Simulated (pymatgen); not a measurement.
# Which form of V₂Bi₈O₁₇?

V₂Bi₈O₁₇ is shown here in two structures: triclinic P1 with a = 6.176 Å, b = 6.339 Å, c = 13.896 Å, α = 81.8°, β = 80.8° and γ = 83.2°, and monoclinic Cm with a = 7.502 Å, b = 3.717 Å, c = 32.177 Å and β = 94.7°; both cells were computed by DFT. Both patterns are computed, not measured: kinematic X-ray intensities for Mo Kα radiation (0.7107 Å) from 0° to 11°, with the atoms at rest and neutral spherical atoms. Lines under 1 % of the strongest are left out.

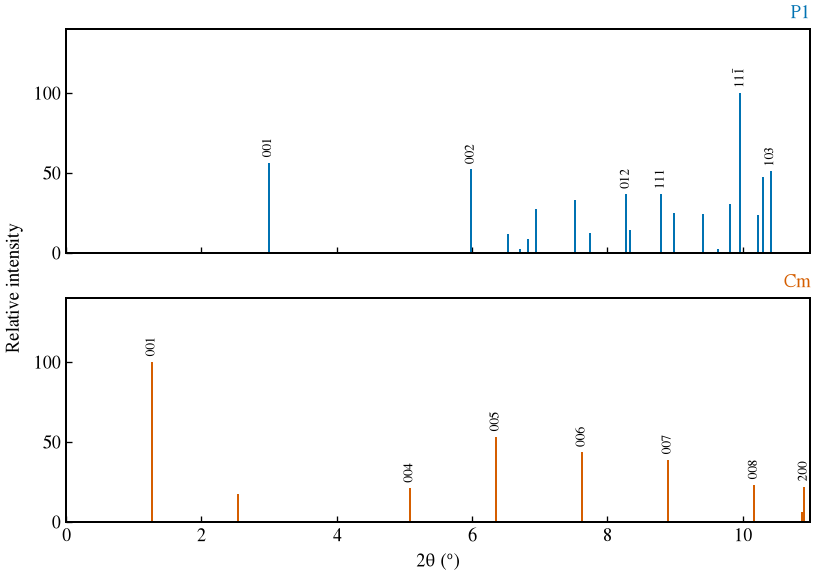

A line at 8.28° (37 %) points to P1: Cm has none within 0.6° of it. A line at 1.27° (100 %) points to Cm: P1 has none within 0.6° of it. The P1 form takes 19.6 Å³ an atom, the Cm form 16.6 Å³. The simulation doesn't tell which of the two is stable.

Wall times of the underlying runs (pymatgen, X-ray powder pattern, V2Bi8O17): 2 runs, 1.3 s each, on 1 thread of Arm Neoverse V2, shared host.
